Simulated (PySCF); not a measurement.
**P₂: electronic excitations at several levels of theory**

How much do the electronic excitations of P₂ (`P#P`) depend on the level of theory, and what does each level cost?

The runs use PySCF 2.14.0, with density-fitted response routines of our own; the level of theory stands in each step. All values are computed, except where a source is named. Atoms count from 0, in the outputs and in this text.

**The experiment to reproduce.**

NIST CCCBDB Release 22 (SRD 101), experimental dipoles reports, for the gas: dipole moment 0 D.

From Huber, Herzberg, Constants of Diatomic Molecules, NIST Chemistry WebBook, for the gas: excitation to a 3Sigma+ 2.3302 eV; excitation to b' 3Sigmau- 3.534 eV; excitation to A 1Pig 4.2793 eV; excitation to C 1Sigmau+ 5.82 eV; excitation to c 3Piu0 5.8445 eV; excitation to c 3Piu1 5.847 eV; excitation to c 3Piu2 5.8492 eV; excitation to B 1Piu 6.3041 eV.

How close the calculation comes is told below.

## (1) Starting geometry

2 atoms, charge 0, multiplicity 1; geometry from: GFN2-xTB.

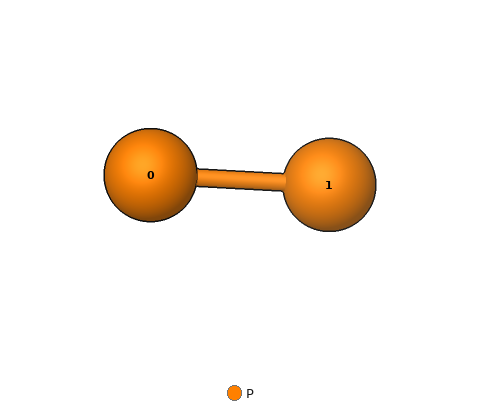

As it starts; phosphorus orange, atoms numbered.

## (2) Optimising the geometry at PBE0-D3(BJ)/def2-SVP

Job settings and geometry (Å):

```
{"job": {"xc": "PBE0", "basis": "def2-SVP", "d3": "d3bj", "grid": 1, "kind": "geom"}, "charge": 0, "multiplicity": 1}
P      0.963230    -0.006210    -0.005170
P     -0.957710     0.008750    -0.023130
```

What it wrote:

```text
step   0  E = -682.21564695  max force = 0.021627
step   1  E = -682.21626246  max force = 0.003720
step   2  E = -682.21628029  max force = 0.000265
step   3  E = -682.21628034  max force = 0.000014
optimisation converged
```

Wall time 1.6 s (1 thread, shared host).

Step by step:

```csv
step,energy from step 0 (eV),largest force component (eV/Å)
0,0.0000,1.1121
1,-0.0167,0.1913
2,-0.0172,0.0136
3,-0.0172,0.0007
```

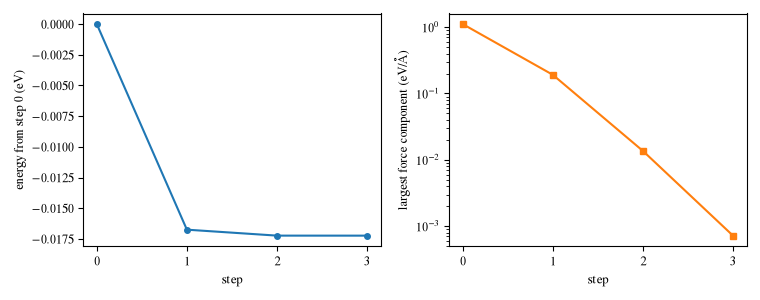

Energy and force, step by step.

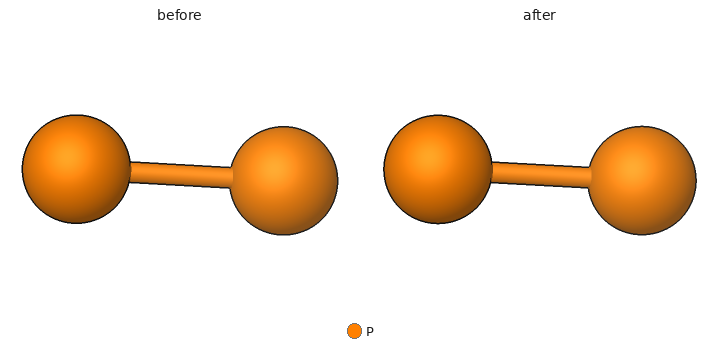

The geometry before (left) and after (right).

The bond:

```csv
bond,before (Å),after (Å),change (Å)
P0–P1,1.921,1.891,-0.030
```

The final coordinates are the input of the step that follows.

```csv
at the end point,value
point group (found at 0.08 Å tolerance),D∞h
"rotational constants (GHz, main isotopes)","9.126, 9.126"
dipole moment (D),0.00
```

## (3) Ultraviolet spectrum: HF/def2-SVPD

Job settings and geometry (Å):

```
{"job": {"kind": "uv", "xc": "HF", "basis": "def2-SVPD", "ip": true}, "charge": 0, "multiplicity": 1}
P      0.948185    -0.007004    -0.004221
P     -0.942665     0.009544    -0.024079
```

Method: TDDFT HF/def2-SVPD, vertical, gas phase, core orbitals frozen in the response.

What it wrote:

```text
final grid: 23856 points
cycle   1  E = -681.2422762150  dE = -1.125e-02  |g| = 1.137e-01  |ddm| = 1.739e+00
cycle   2  E = -681.2494063759  dE = -7.130e-03  |g| = 3.618e-02  |ddm| = 3.225e-01
cycle   3  E = -681.2501453027  dE = -7.389e-04  |g| = 1.043e-02  |ddm| = 1.211e-01
cycle   4  E = -681.2502166102  dE = -7.131e-05  |g| = 1.276e-03  |ddm| = 3.800e-02
cycle   5  E = -681.2502179962  dE = -1.386e-06  |g| = 2.735e-04  |ddm| = 5.712e-03
cycle   6  E = -681.2502180769  dE = -8.068e-08  |g| = 6.207e-05  |ddm| = 7.462e-04
cycle   7  E = -681.2502180812  dE = -4.370e-09  |g| = 5.936e-06  |ddm| = 1.747e-04
cycle   8  E = -681.2502180813  dE = -2.979e-11  |g| = 6.110e-07  |ddm| = 3.104e-05
converged SCF energy = -681.2502180813

Static polarisability (au): isotropic 46.379, principal 36.464 36.464 66.208

Singlet excitations
state   eV       nm        f      main configurations
  1   2.8944    428.4   0.00000   H-1->L+1 0.30, H->L 0.30, H-1->L 0.19
  2   3.4446    359.9   0.00000   H->L+1 0.44, H-1->L 0.44
  3   3.4446    359.9   0.00000   H->L 0.44, H-1->L+1 0.44
  4   4.4984    275.6   0.00000   H-2->L 0.98
  5   4.4984    275.6   0.00000   H-2->L+1 0.98
  6   6.4608    191.9   0.38252   H-1->L 0.27, H->L+1 0.27, H-1->L+1 0.17
  7   8.0288    154.4   0.15599   H-1->L+2 0.58, H->L+2 0.36
  8   8.0288    154.4   0.15599   H->L+2 0.58, H-1->L+2 0.36
  9   8.4347    147.0   0.00000   H-1->L+3 0.85, H-1->L+7 0.10
 10   8.4347    147.0   0.00000   H->L+3 0.85, H->L+7 0.10

Triplet excitations (Tamm-Dancoff, eV): 1.8147 2.4666 2.4666 3.2882
Vertical ionisation energy (delta-SCF) = 9.2982 eV
```

It took 0.4 s on 1 thread, shared host.

Frontier orbitals and where they lie:

```csv
orbital,eV,atoms
HOMO−3,-16.33,"P0 50 %, P1 50 %"
HOMO−2,-11.03,"P1 50 %, P0 50 %"
HOMO−1,-10.04,"P0 50 %, P1 50 %"
HOMO,-10.04,"P0 50 %, P1 50 %"
LUMO,0.75,"P0 50 %, P1 50 %"
LUMO+1,0.75,"P0 50 %, P1 50 %"
LUMO+2,3.43,"P0 50 %, P1 50 %"
```

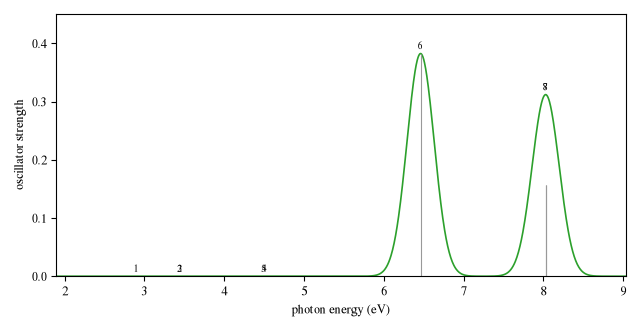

Absorption spectrum from the 10 singlet states computed; above the last one it falls off for lack of states. Lines are broadened to a width of 0.40 eV (Gaussian).

Further results of this job:

```csv
property,computed,measured
dipole moment (D),0.00,0.00
polarisability (Å³),6.87,–
HOMO–LUMO gap (eV),10.79,–
−ε(HOMO) (eV),10.04,–
```

Measured: gas; NIST CCCBDB Release 22 (SRD 101), experimental dipoles.

Measured excitation energies, for comparison:

```csv
state,eV,kind
a 3Sigma+,2.33,"Te (adiabatic, minimum to minimum, no zero-point energy)"
b' 3Sigmau-,3.53,"Te (adiabatic, minimum to minimum, no zero-point energy)"
A 1Pig,4.28,"Te (adiabatic, minimum to minimum, no zero-point energy)"
C 1Sigmau+,5.82,"Te (adiabatic, minimum to minimum, no zero-point energy)"
c 3Piu0,5.84,"Te (adiabatic, minimum to minimum, no zero-point energy)"
c 3Piu1,5.85,"Te (adiabatic, minimum to minimum, no zero-point energy)"
c 3Piu2,5.85,"Te (adiabatic, minimum to minimum, no zero-point energy)"
B 1Piu,6.30,"Te (adiabatic, minimum to minimum, no zero-point energy)"
```

Sources: gas; Huber, Herzberg, Constants of Diatomic Molecules, NIST Chemistry WebBook.

## (4) TDDFT and polarisability: LDA/def2-SVPD

Job settings and geometry (Å):

```
{"job": {"kind": "uv", "xc": "LDA", "basis": "def2-SVPD", "ip": true}, "charge": 0, "multiplicity": 1}
P      0.948185    -0.007004    -0.004221
P     -0.942665     0.009544    -0.024079
```

With the program's defaults for keys left out, this is: TDDFT LDA/def2-SVPD, vertical, gas phase, core orbitals frozen in the response.

What it wrote:

```text
coarse grid: 3248 points
cycle   1  E = -679.8857727162  dE =  1.013e-01  |g| = 1.866e-01  |ddm| = 1.872e+00
cycle   2  E = -679.8851294178  dE =  6.433e-04  |g| = 1.808e-01  |ddm| = 5.160e-01
cycle   3  E = -679.8980809715  dE = -1.295e-02  |g| = 1.383e-02  |ddm| = 2.762e-01
cycle   4  E = -679.8981421467  dE = -6.118e-05  |g| = 6.806e-04  |ddm| = 2.355e-02
cycle   5  E = -679.8981423076  dE = -1.608e-07  |g| = 1.782e-04  |ddm| = 2.466e-03
final grid: 23856 points
cycle   6  E = -679.9733531049  dE = -4.362e-07  |g| = 3.213e-04  |ddm| = 3.988e-03
cycle   7  E = -679.9733531111  dE = -6.235e-09  |g| = 1.708e-04  |ddm| = 8.222e-04
cycle   8  E = -679.9733531192  dE = -8.129e-09  |g| = 5.340e-05  |ddm| = 3.869e-04
cycle   9  E = -679.9733531204  dE = -1.123e-09  |g| = 4.495e-06  |ddm| = 8.097e-05
cycle  10  E = -679.9733531204  dE = -9.095e-12  |g| = 8.554e-08  |ddm| = 1.225e-05
converged SCF energy = -679.9733531204

Static polarisability (au): isotropic 46.060, principal 35.953 35.953 66.274

Singlet excitations
state   eV       nm        f      main configurations
  1   3.7653    329.3   0.00000   H->L 0.50, H-1->L+1 0.50
  2   4.1506    298.7   0.00000   H-1->L+1 0.39, H->L 0.39, H->L+1 0.11
  3   4.1506    298.7   0.00000   H->L+1 0.39, H-1->L 0.39, H-1->L+1 0.11
  4   4.3458    285.3   0.00000   H-2->L 0.99
  5   4.3458    285.3   0.00000   H-2->L+1 0.99
  6   6.3612    194.9   0.20174   H-1->L 0.40, H->L+1 0.40, H-2->L+2 0.16
  7   7.9242    156.5   0.14057   H->L+3 0.90, H-1->L+3 0.08
  8   7.9242    156.5   0.14058   H-1->L+3 0.90, H->L+3 0.08
  9   8.0167    154.7   0.00000   H->L+2 0.97
 10   8.0167    154.7   0.00000   H-1->L+2 0.97

Triplet excitations (Tamm-Dancoff, eV): 2.9657 3.3578 3.3578 3.4748
Vertical ionisation energy (delta-SCF) = 10.7857 eV
Vertical electron affinity (delta-SCF) = 0.1684 eV
```

Wall time 2 s (1 thread, shared host).

This run: HOMO -7.15 eV, LUMO -3.38 eV; lowest singlet 3.77 eV.

## (5) TDDFT and polarisability: PBE/def2-SVPD

Job settings and geometry (Å):

```
{"job": {"kind": "uv", "xc": "PBE", "basis": "def2-SVPD", "ip": true}, "charge": 0, "multiplicity": 1}
P      0.948185    -0.007004    -0.004221
P     -0.942665     0.009544    -0.024079
```

Level: TDDFT PBE/def2-SVPD, vertical, gas phase, core orbitals frozen in the response.

What it wrote:

```text
coarse grid: 3248 points
cycle   1  E = -682.0613386360  dE =  1.041e-01  |g| = 1.766e-01  |ddm| = 1.863e+00
cycle   2  E = -682.0608875015  dE =  4.511e-04  |g| = 1.717e-01  |ddm| = 5.052e-01
cycle   3  E = -682.0726985742  dE = -1.181e-02  |g| = 1.099e-02  |ddm| = 2.623e-01
cycle   4  E = -682.0727381091  dE = -3.953e-05  |g| = 4.051e-04  |ddm| = 1.834e-02
cycle   5  E = -682.0727381630  dE = -5.396e-08  |g| = 1.342e-04  |ddm| = 1.610e-03
final grid: 23856 points
cycle   6  E = -682.1688521609  dE = -5.156e-06  |g| = 1.581e-03  |ddm| = 2.790e-02
cycle   7  E = -682.1688523463  dE = -1.854e-07  |g| = 1.394e-03  |ddm| = 6.208e-03
cycle   8  E = -682.1688530531  dE = -7.068e-07  |g| = 1.511e-04  |ddm| = 2.547e-03
cycle   9  E = -682.1688530625  dE = -9.463e-09  |g| = 3.256e-06  |ddm| = 3.066e-04
cycle  10  E = -682.1688530625  dE = -3.183e-12  |g| = 9.223e-08  |ddm| = 9.210e-06
converged SCF energy = -682.1688530625

Static polarisability (au): isotropic 46.218, principal 36.183 36.183 66.289

Singlet excitations
state   eV       nm        f      main configurations
  1   3.7758    328.4   0.00000   H->L 0.50, H-1->L+1 0.50
  2   4.0991    302.5   0.00000   H-1->L+1 0.48, H->L 0.48
  3   4.0991    302.5   0.00000   H->L+1 0.48, H-1->L 0.48
  4   4.3457    285.3   0.00000   H-2->L 0.93
  5   4.3457    285.3   0.00000   H-2->L+1 0.93
  6   6.3255    196.0   0.20175   H-1->L 0.40, H->L+1 0.40, H-2->L+2 0.16
  7   7.9096    156.8   0.14091   H->L+3 0.98
  8   7.9096    156.8   0.14092   H-1->L+3 0.98
  9   7.9924    155.1   0.00000   H->L+2 0.99
 10   7.9924    155.1   0.00000   H-1->L+2 0.99

Triplet excitations (Tamm-Dancoff, eV): 2.7614 3.1341 3.1341 3.3444
Vertical ionisation energy (delta-SCF) = 10.5714 eV
Vertical electron affinity (delta-SCF) = 0.1405 eV
```

It took 3.1 s on 1 thread, shared host.

This run: HOMO -7.05 eV, LUMO -3.27 eV; lowest singlet 3.78 eV.

## (6) Excited states and response: B3LYP/def2-SVPD

Job settings and geometry (Å):

```
{"job": {"kind": "uv", "xc": "B3LYP", "basis": "def2-SVPD", "ip": true}, "charge": 0, "multiplicity": 1}
P      0.948185    -0.007004    -0.004221
P     -0.942665     0.009544    -0.024079
```

With the program's defaults for keys left out, this is: TDDFT B3LYP/def2-SVPD, vertical, gas phase, core orbitals frozen in the response.

What it wrote:

```text
coarse grid: 3248 points
cycle   1  E = -682.4357339415  dE =  7.889e-02  |g| = 1.250e-01  |ddm| = 1.804e+00
cycle   2  E = -682.4377137133  dE = -1.980e-03  |g| = 9.075e-02  |ddm| = 3.432e-01
cycle   3  E = -682.4409177441  dE = -3.204e-03  |g| = 7.160e-03  |ddm| = 1.346e-01
cycle   4  E = -682.4409341915  dE = -1.645e-05  |g| = 6.197e-04  |ddm| = 1.336e-02
cycle   5  E = -682.4409343144  dE = -1.229e-07  |g| = 8.721e-05  |ddm| = 2.349e-03
final grid: 23856 points
cycle   6  E = -682.5146969089  dE = -8.177e-07  |g| = 2.434e-04  |ddm| = 4.983e-03
cycle   7  E = -682.5146969208  dE = -1.195e-08  |g| = 1.781e-04  |ddm| = 1.025e-03
cycle   8  E = -682.5146969324  dE = -1.158e-08  |g| = 1.360e-05  |ddm| = 3.074e-04
cycle   9  E = -682.5146969325  dE = -7.014e-11  |g| = 3.200e-06  |ddm| = 3.136e-05
converged SCF energy = -682.5146969325

Static polarisability (au): isotropic 45.846, principal 35.774 35.774 65.991

Singlet excitations
state   eV       nm        f      main configurations
  1   3.5848    345.9   0.00000   H->L 0.49, H-1->L+1 0.49
  2   3.9271    315.7   0.00000   H-1->L+1 0.49, H->L 0.49
  3   3.9271    315.7   0.00000   H-1->L 0.49, H->L+1 0.49
  4   4.3727    283.5   0.00000   H-2->L+1 0.99
  5   4.3727    283.5   0.00000   H-2->L 0.99
  6   6.3226    196.1   0.23391   H->L+1 0.40, H-1->L 0.40, H-2->L+3 0.12
  7   7.8621    157.7   0.13648   H->L+2 0.96
  8   7.8621    157.7   0.13648   H-1->L+2 0.96
  9   7.9784    155.4   0.00000   H->L+3 0.99
 10   7.9784    155.4   0.00000   H-1->L+3 0.99

Triplet excitations (Tamm-Dancoff, eV): 2.6532 3.0180 3.0180 3.4076
Vertical ionisation energy (delta-SCF) = 10.4866 eV
Vertical electron affinity (delta-SCF) = 0.1687 eV
```

It took 2.6 s on 1 thread, shared host.

This run: HOMO -7.74 eV, LUMO -2.60 eV; lowest singlet 3.58 eV.

## (7) Ultraviolet spectrum: PBE0/def2-SVPD

Job settings and geometry (Å):

```
{"job": {"kind": "uv", "xc": "PBE0", "basis": "def2-SVPD", "ip": true}, "charge": 0, "multiplicity": 1}
P      0.948185    -0.007004    -0.004221
P     -0.942665     0.009544    -0.024079
```

Method: TDDFT PBE0/def2-SVPD, vertical, gas phase, core orbitals frozen in the response.

What it wrote:

```text
coarse grid: 3248 points
cycle   1  E = -682.1413118891  dE =  7.124e-02  |g| = 1.142e-01  |ddm| = 1.826e+00
cycle   2  E = -682.1434558401  dE = -2.144e-03  |g| = 7.367e-02  |ddm| = 3.270e-01
cycle   3  E = -682.1455717588  dE = -2.116e-03  |g| = 7.066e-03  |ddm| = 1.082e-01
cycle   4  E = -682.1455882392  dE = -1.648e-05  |g| = 6.090e-04  |ddm| = 1.319e-02
cycle   5  E = -682.1455883589  dE = -1.197e-07  |g| = 6.030e-05  |ddm| = 2.471e-03
final grid: 23856 points
cycle   6  E = -682.2184521256  dE = -4.251e-06  |g| = 1.149e-03  |ddm| = 2.226e-02
cycle   7  E = -682.2184523901  dE = -2.646e-07  |g| = 7.237e-04  |ddm| = 3.328e-03
cycle   8  E = -682.2184525732  dE = -1.830e-07  |g| = 6.787e-05  |ddm| = 1.265e-03
cycle   9  E = -682.2184525749  dE = -1.758e-09  |g| = 3.867e-06  |ddm| = 1.308e-04
cycle  10  E = -682.2184525749  dE = -6.253e-12  |g| = 2.792e-07  |ddm| = 1.368e-05
converged SCF energy = -682.2184525749

Static polarisability (au): isotropic 46.072, principal 36.251 36.251 65.714

Singlet excitations
state   eV       nm        f      main configurations
  1   3.6168    342.8   0.00000   H->L 0.50, H-1->L+1 0.50
  2   3.9975    310.2   0.00000   H->L+1 0.50, H-1->L 0.50
  3   3.9975    310.2   0.00000   H-1->L+1 0.50, H->L 0.50
  4   4.3918    282.3   0.00000   H-2->L 0.86, H-2->L+1 0.14
  5   4.3918    282.3   0.00000   H-2->L+1 0.86, H-2->L 0.14
  6   6.4139    193.3   0.25767   H-1->L 0.41, H->L+1 0.41, H-2->L+3 0.12
  7   8.0949    153.2   0.15342   H->L+2 0.98
  8   8.0949    153.2   0.15342   H-1->L+2 0.98
  9   8.2358    150.5   0.00000   H->L+3 0.98
 10   8.2358    150.5   0.00000   H-1->L+3 0.98

Triplet excitations (Tamm-Dancoff, eV): 2.5747 2.9889 2.9889 3.3450
Vertical ionisation energy (delta-SCF) = 10.5383 eV
Vertical electron affinity (delta-SCF) = 0.2843 eV
```

Wall time 2.5 s (1 thread, shared host).

Key values: HOMO -8.07 eV, LUMO -2.50 eV; lowest singlet 3.62 eV.

## (8) Ultraviolet spectrum: BHandHLYP/def2-SVPD

Job settings and geometry (Å):

```
{"job": {"kind": "uv", "xc": "BHandHLYP", "basis": "def2-SVPD", "ip": true}, "charge": 0, "multiplicity": 1}
P      0.948185    -0.007004    -0.004221
P     -0.942665     0.009544    -0.024079
```

Level: TDDFT BHandHLYP/def2-SVPD, vertical, gas phase, core orbitals frozen in the response.

What it wrote:

```text
coarse grid: 3248 points
cycle   1  E = -682.4225340893  dE =  4.392e-02  |g| = 7.898e-02  |ddm| = 1.762e+00
cycle   2  E = -682.4246287535  dE = -2.095e-03  |g| = 2.431e-02  |ddm| = 2.679e-01
cycle   3  E = -682.4248666848  dE = -2.379e-04  |g| = 7.293e-03  |ddm| = 3.262e-02
cycle   4  E = -682.4248879952  dE = -2.131e-05  |g| = 9.558e-04  |ddm| = 1.892e-02
cycle   5  E = -682.4248883374  dE = -3.422e-07  |g| = 5.534e-05  |ddm| = 3.474e-03
final grid: 23856 points
cycle   6  E = -682.4718645587  dE = -3.886e-07  |g| = 2.195e-04  |ddm| = 2.540e-03
cycle   7  E = -682.4718645726  dE = -1.390e-08  |g| = 1.052e-04  |ddm| = 8.342e-04
cycle   8  E = -682.4718645765  dE = -3.814e-09  |g| = 9.481e-06  |ddm| = 1.710e-04
cycle   9  E = -682.4718645765  dE = -4.275e-11  |g| = 1.806e-06  |ddm| = 2.843e-05
converged SCF energy = -682.4718645765

Static polarisability (au): isotropic 45.694, principal 35.779 35.779 65.525

Singlet excitations
state   eV       nm        f      main configurations
  1   3.3543    369.6   0.00000   H->L 0.49, H-1->L+1 0.49
  2   3.7693    328.9   0.00000   H-1->L+1 0.47, H->L 0.47
  3   3.7694    328.9   0.00000   H-1->L 0.47, H->L+1 0.47
  4   4.4249    280.2   0.00000   H-2->L+1 0.99
  5   4.4249    280.2   0.00000   H-2->L 0.99
  6   6.3979    193.8   0.29231   H->L+1 0.42, H-1->L 0.42, H-2->L+3 0.08
  7   7.9767    155.4   0.14208   H->L+2 0.52, H-1->L+2 0.45
  8   7.9767    155.4   0.14208   H-1->L+2 0.52, H->L+2 0.45
  9   8.1791    151.6   0.00000   H->L+3 0.95
 10   8.1791    151.6   0.00000   H-1->L+3 0.95

Triplet excitations (Tamm-Dancoff, eV): 2.4310 2.8442 2.8442 3.4151
Vertical ionisation energy (delta-SCF) = 10.2646 eV
Vertical electron affinity (delta-SCF) = 0.1709 eV
```

Wall time 2.5 s (1 thread, shared host).

In short: HOMO -8.77 eV, LUMO -1.51 eV; lowest singlet 3.35 eV.

## (9) Ultraviolet spectrum: CAM-B3LYP/def2-SVPD

Job settings and geometry (Å):

```
{"job": {"kind": "uv", "xc": "CAM-B3LYP", "basis": "def2-SVPD", "ip": true}, "charge": 0, "multiplicity": 1}
P      0.948185    -0.007004    -0.004221
P     -0.942665     0.009544    -0.024079
```

With the program's defaults for keys left out, this is: TDDFT CAM-B3LYP/def2-SVPD, vertical, gas phase, core orbitals frozen in the response.

What it wrote:

```text
coarse grid: 3248 points
cycle   1  E = -682.4097642784  dE =  1.400e-02  |g| = 6.952e-02  |ddm| = 1.770e+00
cycle   2  E = -682.4112278006  dE = -1.464e-03  |g| = 1.740e-02  |ddm| = 2.212e-01
cycle   3  E = -682.4113577583  dE = -1.300e-04  |g| = 5.999e-03  |ddm| = 2.410e-02
cycle   4  E = -682.4113719287  dE = -1.417e-05  |g| = 9.286e-04  |ddm| = 1.533e-02
cycle   5  E = -682.4113722884  dE = -3.596e-07  |g| = 5.658e-05  |ddm| = 3.418e-03
final grid: 23856 points
cycle   6  E = -682.4860827837  dE = -7.699e-07  |g| = 1.823e-04  |ddm| = 4.355e-03
cycle   7  E = -682.4860827952  dE = -1.143e-08  |g| = 7.936e-05  |ddm| = 7.397e-04
cycle   8  E = -682.4860827974  dE = -2.232e-09  |g| = 1.276e-05  |ddm| = 1.234e-04
cycle   9  E = -682.4860827975  dE = -7.446e-11  |g| = 9.881e-07  |ddm| = 3.830e-05
converged SCF energy = -682.4860827975

Static polarisability (au): isotropic 45.536, principal 35.550 35.550 65.509

Singlet excitations
state   eV       nm        f      main configurations
  1   3.3793    366.9   0.00000   H->L 0.49, H-1->L+1 0.49
  2   3.8095    325.5   0.00000   H-1->L+1 0.47, H->L 0.47
  3   3.8095    325.5   0.00000   H->L+1 0.47, H-1->L 0.47
  4   4.3740    283.5   0.00000   H-2->L 0.98
  5   4.3740    283.5   0.00000   H-2->L+1 0.98
  6   6.3620    194.9   0.27105   H-1->L 0.41, H->L+1 0.41, H-2->L+3 0.09
  7   7.9303    156.3   0.13542   H->L+2 0.92
  8   7.9303    156.3   0.13540   H-1->L+2 0.92
  9   8.1405    152.3   0.00000   H->L+3 0.96
 10   8.1405    152.3   0.00000   H-1->L+3 0.96

Triplet excitations (Tamm-Dancoff, eV): 2.5197 2.8960 2.8960 3.4110
Vertical ionisation energy (delta-SCF) = 10.4143 eV
Vertical electron affinity (delta-SCF) = 0.2221 eV
```

Run time: 3.3 s. Hardware: 1 thread, shared host.

This run: HOMO -9.15 eV, LUMO -1.32 eV; lowest singlet 3.38 eV.

[end of part 1 of 2]
